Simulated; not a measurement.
# Atomic motion in the optical modes of ThPb₃

ThPb₃ (space group Pm3̄m, No. 221). Drawn is one of the zone-centre modes. The arrows give direction and relative size of each atom's displacement. Modes computed with PBEsol by linear response (a plane-wave cutoff of 420 eV and 10 × 10 × 10 k-points).

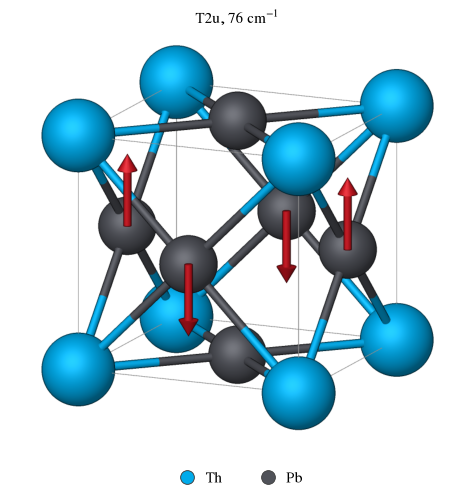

The T2u mode at 76 cm⁻¹ is threefold, so the motion can also point elsewhere; in it only Pb atoms move.

The run (DFPT phonons, PBEsol, ThPb3, 4 atoms, k-mesh 10×10×10, cutoff 420 eV) took 100 s on 4 threads of Arm Neoverse V1, shared host.
